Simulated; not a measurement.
# C_Si (+1) in a 72-atom cell of SiO2 (P3_121), part 2 of 2

Wanted: the geometry of C_Si at charge +1 in SiO2 (P3_121), and the states that it brings. We take a cell of 72 host atoms with 1 Si taken out and 1 C put in.

Plane-wave PAW DFT, r2SCAN; relaxation and single points of a defect supercell at fixed charge in a uniform background.

So far: Starting point; Relaxing the atoms, r2SCAN.

**2. Relaxing the atoms, r2SCAN (continued)**

Level of this step: plane-wave PAW DFT, r2SCAN; relaxation of all atoms of a defect supercell at fixed charge in a uniform background; PAW set soft_1.

Step by step:

```csv
step,energy less that of the first step (eV),largest force component (eV/Å)
1,0.0000,4.7015
2,-3.9908,2.8473
3,-6.0347,0.4918
4,-6.1069,0.6071
5,-6.1896,0.1531
6,-6.1936,0.0637
7,-6.1949,0.0353
8,-6.1951,0.0171
```

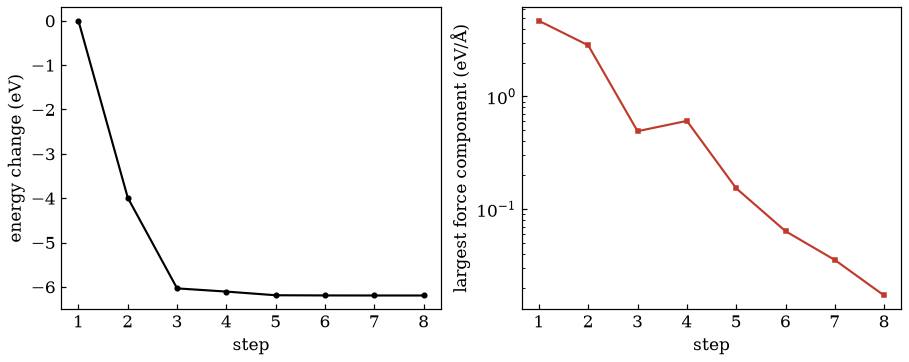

Energy and largest force along the relaxation.

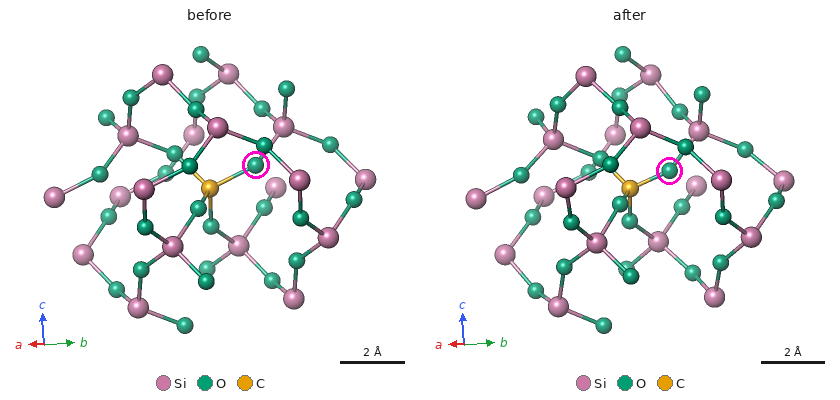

Before and after: the atoms that start within 5 Å of the centre. O14, which moves most, is ringed if it is among them.

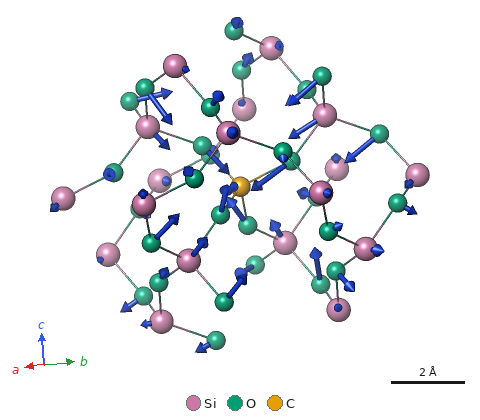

Displacements in the relaxation from the typed sites near the centre, exaggerated, the mean shift taken out; the longest in the cell stands for 0.29 Å.

The atoms that moved most (Å, from the sites as typed, ahead of the random displacement, the mean shift of all atoms taken out):

| atom | dx | dy | dz | length |
| --- | --- | --- | --- | --- |
| O14 | 0.039 | -0.240 | -0.150 | 0.285 |
| O9 | -0.224 | -0.092 | 0.138 | 0.279 |
| O6 | 0.142 | 0.072 | 0.207 | 0.262 |
| O17 | -0.008 | 0.146 | -0.195 | 0.244 |
| O34 | 0.154 | -0.126 | -0.131 | 0.238 |
| O40 | -0.178 | 0.068 | 0.132 | 0.232 |
| O44 | 0.226 | 0.025 | -0.036 | 0.230 |
| O35 | 0.130 | -0.131 | -0.136 | 0.229 |

The largest force component ends at 0.0171 eV/Å, within the tolerance of 0.02 eV/Å. The energy fell by 6.20 eV, counted from the randomly displaced start.

Neighbours of C10 at the end:

```
atom  distance (Å)
  O9         1.379
 O14         1.379
  O4         1.396
 O16         1.397
Si30         2.885
Si38         2.891
 Si2         2.894
Si12         2.897
```

**3. Levels and charges at this geometry**

Defect states can disperse in a cell of this size, so the energy is taken again at a 2×2×2 shifted mesh, on the relaxed structure. This run also reports how far each state near the gap is spread, and the spin density at the nuclei.

The sampling is now a 2×2×2 shifted mesh.

Input file qp1_M1.point/input.yaml:

```yaml
crystal:
  checkpoint: "../qp1_M1.relax.run"
  host: checkpoint
total_charge: 1
basis:
  ecutwfc: 500
  xc_grid: 2
hamiltonian:
  xc: r2scan
  pseudopotentials: { kind: paw, paw: { folder: soft_1 } }
kpoints:
  mp_grid: { grid: [2, 2, 2], shift: [0.5, 0.5, 0.5] }
magnetization:
  spin_polarized: true
  initial_magnetization: 1
  spin_locking: { lock_magnetization: hard }
scf:
  occupations: { method: fermi_dirac, width: 0.01 }
  max_iter: 100
output:
  forces: true
  eigenvalues: true
  charged_corrections:
    epsilon: [2.49, 2.49, 2.52]
    static_epsilon: [4.64, 4.64, 4.86]
    defect_position: [0.265514, 0.265514, 0.5]
  eigenstates: { localisation: true }
  populations: true
  efg: {}
checkpoint:
  read: "../qp1_M1.relax.run"
  write: "../qp1_M1.point.run"
  compress: false
  write_wavefunctions: false
  write_every: 100000
```

Launch:

```console
$ dft run input.yaml --threads 4 --pin off --max-ram 7536MiB --backend cpu --events-out ev --progress --plain --runs-dir out
```

Numbers of over 12 decimals in the logs are rounded to 6 here.

Log:

```text
[...]
crystal.checkpoint: the structure is that of <dir>, a `relax` run, at its step 8: its result, under r2scan at a charge of 1 e; 72 atoms read, 0 with a starting moment; crystal.structure_sha256 for this input is
[...]
Crystal: 72 atoms, lattice volume = 908.797 Å³
Basis set: ecut = 500 eV, 23025 PW (Γ), exchange–correlation on 144×144×160 points (8 copies of the dense FFT grid, shifted against one another)
Bands: 264, of which v1, the nominal top of the filled ones, is band 192 counted from 1 (191 counted from 0)
Symmetry: 1 space group operations
[...]
k-points: 4 of 8 (time reversal used)
[...]
Stability of the state it starts from, as read at its close in the collinear treatment: not read, because the mixer in use, unlike msr1, does not test its closes by its own steps (another_mixer); its run was given moments
Starting moments: Σ|m| = 1 μB on 72 of 72 sites; this step starts from the density that it was given
[...]
SCF iter  14: F=-42329.837160 eV  HF=-42329.837160 eV  |F-HF|=9.82e-10  |Δ(HF+E_count)|=   5.14e-9  Δρ=3.10e-7 (↑2.38e-7 ↓3.10e-7)  dr2=1.97e-9  dr2_τ=4.36e-11  dr2_m=9.91e-11  M=1.000 μB ∫|m|=1.168 μB  ethr=2.58e-12  ⟨swp⟩=2.1  Hψ=3726  notcnv=0
SCF 1 converged in 14 iterations: F = -42329.837160 eV  dr2 = 1.97e-9
[...]
this state was not tested for a lower state beside it, because the mixer in use, unlike msr1, does not test its closes by its own steps (another_mixer; see scf.mixing.algorithm and scf.lower_state_search)
SCF converged after 14 iterations
Magnetization: 1.0000 μB (192.0000 up, 191.0000 down)
Absolute magnetization: 1.1678 μB (∫|ρ↑−ρ↓|, with the PAW one-centre terms)
[...]
Per-site moments (μB) at R_I (Å): [(-0.000468115, 0.663337), (-0.00123889, 0.662475), (-0.000247177, 0.664699), [... 69 left out ...]
Free energy (F): -42329.837160 eV
[...]
Internal energy: -42329.832101 eV  (E = F + TS)
E sigma→0 (E₀):  -42329.834630 eV
Entropy (-TS):   -0.005059 eV (-0.070 meV/atom)
Fermi energy:    1.937435 (↑ 5.396902, ↓ 1.937238) eV
[...]
--- Forces (eV/Å), atoms counted from 1 ---
  atom   1  Si     0.07440734    -0.03252575    -0.02605703
  atom   2  Si     0.03424233     0.05568406     0.00060118
  [... 1 atom left out ...]
  atom   4  O      0.00874662    -0.03633806     0.02449983
  [... 4 atoms left out ...]
  atom   9  O      0.03457472    -0.00296640    -0.02758152
  atom  10  C      0.00211226     0.01298325    -0.00031354
  [... 1 atom left out ...]
  atom  12  Si    -0.00700353     0.00595229    -0.01358229
  [... 1 atom left out ...]
  atom  14  O     -0.00535493     0.00253520     0.02034682
  atom  15  O     -0.02031045    -0.01212449     0.01945343
  atom  16  O     -0.02138886    -0.01813636    -0.02096456
  [... 13 atoms left out ...]
  atom  30  Si     0.02208687     0.02183498    -0.00826591
  [... 7 atoms left out ...]
  atom  38  Si    -0.04621858    -0.00942553     0.01410665
  [... 34 atoms left out ...]
  max |Σ_I F_I| component: 1.26e-3 eV/Å
--- PAW observables at the nuclei: V_zz in 10²¹ V/m², potentials from the cell's mean, atoms counted from 1 ---
  [... 2 lines on atoms farther from the defect left out ...]
  atom   2  Si V_zz =    +1.931216   η = 0.2274   by run symmetry: allowed
            electrostatic potential = -1353.344523 V   contact ρ = 12844.811389 e/Å³   contact ρ_s (e/Å³): all electrons -0.075735, valence -0.073674
  [... 2 lines on atoms farther from the defect left out ...]
  atom   4  O  V_zz =   +15.845234   η = 0.2379   by run symmetry: allowed
[...]
atom   9  O  V_zz =   +17.296753   η = 0.1504   by run symmetry: allowed
[...]
atom  10  C  V_zz =    -0.442094   η = 0.3467   by run symmetry: allowed
[...]
atom  12  Si V_zz =    +1.935112   η = 0.2644   by run symmetry: allowed
[...]
atom  14  O  V_zz =   +17.248628   η = 0.1541   by run symmetry: allowed
[...]
atom  15  O  V_zz =    +9.175803   η = 0.2236   by run symmetry: allowed
[...]
atom  16  O  V_zz =   +15.884570   η = 0.2349   by run symmetry: allowed
[...]
atom  30  Si V_zz =    +1.797165   η = 0.8090   by run symmetry: allowed
[...]
atom  38  Si V_zz =    +1.857514   η = 0.7625   by run symmetry: allowed
[...]
F Makov-Payne    = n/a  (the rows are of the electrons' constant alone; dft place-levels tells what screens the charge)
[...]
--- Band table (eV; the first three rows and the last of 8) ---
[...]
[... further k-points left out ...]
--- Löwdin populations: 72 sites ---
  site symbol       q [e]    m [muB]
     0     Si      2.1911    -0.0031
     1     Si      2.1934    -0.0084
  [... 1 atom left out ...]
     3      O      6.5036     0.1357
  [... 4 atoms left out ...]
     8      O      6.5296     0.0597
     9      C      3.1354    -0.0153
  [... 1 atom left out ...]
    11     Si      2.1931    -0.0083
  [... 1 atom left out ...]
    13      O      6.5300     0.0587
    14      O      6.7806     0.0115
    15      O      6.5043     0.1352
  [... 13 atoms left out ...]
    29     Si      2.1935    -0.0048
  [... 7 atoms left out ...]
    37     Si      2.1937    -0.0047
  [... 34 atoms left out ...]
  spilling = 0.013381 (of n_electrons = 383.000000)
```

Wall time 4.3 min (4 threads of Arm Neoverse V2, shared host); peak memory 6.2 GiB.

Under r2SCAN at a 2×2×2 shifted mesh the largest force component on this structure is 0.09 eV/Å.

States next to the filling edge at the first k-point, on the run's own zero (eigenstates.tsv). The participation number counts the atoms that a state is spread over, of 72; bands count from 0.

```csv
spin,band,energy (eV),occupation,participation,largest share on,share
down,185,1.724,1.00,38.2,O49,0.05
down,186,1.798,1.00,37.3,O61,0.06
down,187,1.837,1.00,39.5,O23,0.05
down,188,1.860,1.00,42.5,O18,0.05
down,189,1.875,1.00,42.1,O68,0.04
down,190,1.905,0.96,36.2,O58,0.05
down,191,1.964,0.06,19.6,O4,0.13
down,192,9.338,0.00,67.0,O54,0.02
down,193,9.967,0.00,55.9,O34,0.03
down,194,10.098,0.00,55.6,O13,0.03
down,195,10.250,0.00,64.4,O32,0.02
up,186,1.716,1.00,42.8,O14,0.04
up,187,1.765,1.00,34.3,O67,0.05
up,188,1.803,1.00,36.0,O23,0.07
up,189,1.826,1.00,28.0,O68,0.08
up,190,1.848,1.00,41.0,O24,0.04
up,191,1.872,1.00,32.4,O58,0.06
up,192,9.326,0.00,67.1,O54,0.02
up,193,9.956,0.00,55.9,O34,0.03
up,194,10.083,0.00,55.8,O13,0.03
up,195,10.236,0.00,64.6,O32,0.02
up,196,10.651,0.00,58.3,O34,0.03
```

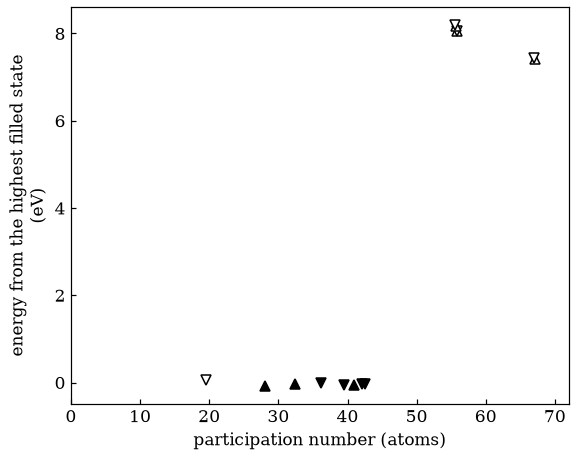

States next to the filling edge at the first k-point: energy against spread. Filled marks are occupied, open marks empty; triangles up and down are the spins.

Löwdin populations of the atoms near the centre, and their excess over far atoms of the same element, which can also hold differences between inequivalent host sites (the log counts sites from 0):

```
atom  distance from the centre (Å)  electrons  excess
 C10                          0.07      3.135       -
 O14                          1.34      6.530  -0.251
  O9                          1.34      6.530  -0.251
  O4                          1.44      6.504  -0.277
 O16                          1.44      6.504  -0.277
Si30                          2.86      2.194   0.003
Si38                          2.87      2.194   0.004
 Si2                          2.92      2.193   0.003
```

The largest moments in the atoms' spheres: O4 0.09, O16 0.09, O9 0.04, O14 0.04, O6 0.04, O17 0.03 μB.

Isotropic hyperfine couplings from the contact spin densities (Fermi contact term with core polarisation, no dipolar part), the largest:

| atom | isotope | distance from the centre (Å) | contact spin density (e/Å³) | A (MHz) |
| --- | --- | --- | --- | --- |
| C10 | 13C | 0.07 | -0.0650 | -10.8 |
| O4 | 17O | 1.44 | 0.117 | -10.5 |
| O16 | 17O | 1.44 | 0.116 | -10.4 |
| Si2 | 29Si | 2.92 | -0.0757 | 10.0 |
| Si12 | 29Si | 2.93 | -0.0746 | 9.8 |
| Si30 | 29Si | 2.86 | -0.0420 | 5.5 |
| Si38 | 29Si | 2.87 | -0.0400 | 5.3 |
| Si21 | 29Si | 4.37 | -0.0378 | 5.0 |
| Si47 | 29Si | 4.36 | -0.0375 | 4.9 |
| Si56 | 29Si | 4.49 | -0.0344 | 4.5 |

**4. Outcome**

```yaml
charge: +1
total_moment: 1.00 μB, locked in the input
energy_gained_in_the_first_finished_relaxation_of_this_state_as_set_up: 6.20 eV, from the randomly displaced start
largest_displacement_from_the_ideal_sites: 0.29 Å
neighbours_of_c10: O 1.38, O 1.38, O 1.40, O 1.40, Si 2.88, Si 2.89, Si 2.89, Si 2.90 Å
move_of_c10_off_its_site: 0.07 Å
states_at_the_filling_edge: filled in part
largest_moment_in_an_atom_s_sphere: 0.09 μB on O4; 1 other comes within a tenth of that
```

In words: At charge +1 the cell relaxes by 6.20 eV from its start (a figure that depends in part on that start) in its first finished relaxation; after the last one (r2SCAN) atoms stand up to 0.29 Å from the ideal sites. The energy fell by 6.195 eV from the randomly displaced start; against the sites as typed, O14 ends farthest off, by 0.29 Å, once the mean shift is taken out. Under r2SCAN at a 2×2×2 shifted mesh, some levels at the filling edge are filled in part, under a smearing of 0.01 eV. Keep in mind: r2SCAN makes the gap too small and tends to spread out bound carriers.

[Logs are printed without paths, hosts, clocks, repeated set-up lines and the standing remarks that a program may print on its own settings, such as how far it seeks lower states.]

[Hosts, paths, dates, database ids (printed as entryN), source tags and the programs' standing remarks are cut or masked in the printed files.]

[A defect's name tells the site on which it was built; relaxed atoms can leave that site.]

[For some hosts the program warned that the k-mesh of the response run may be too coarse for force constants and the static dielectric constant; such warnings are not shown here.]
